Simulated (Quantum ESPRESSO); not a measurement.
# AlP: electron bands

AlP, hexagonal, space group P6₃mc (No. 186), a = 3.880 Å and c = 6.316 Å. The plot shows bands taken from a PBEsol calculation by Quantum ESPRESSO (a plane-wave cutoff of 544 eV and 6 × 6 × 4 k-points). Dots are the computed points. Zero is the top of the valence band.

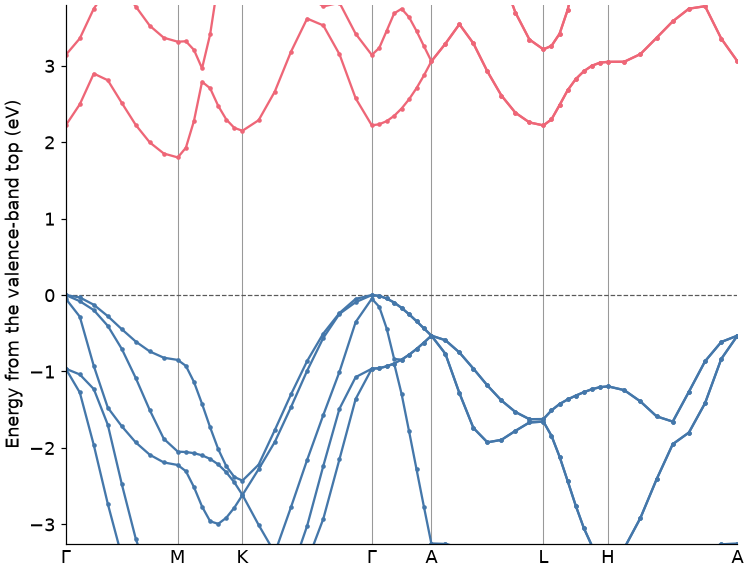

**Where on the path does the valence band peak?** At Γ.

**Where is the bottom of the conduction band?** At M.

**Is the gap on this path direct, and how large is it?** Indirect, 1.80 eV; the smallest vertical gap is 2.22 eV.

PBEsol as a rule gives too small a gap, so the measured one is probably larger. AlP normally takes another structure (F4̄3m).

Measured cost: 22 s on 4 MPI ranks of Arm Neoverse V1, shared host (Quantum ESPRESSO's pw.x, bands at fixed density, PBEsol, AlP, 4 atoms, cutoff 40 Ry). The earlier runs whose files it reads are not counted.

[This study's Quantum ESPRESSO runs used version 7.5.]
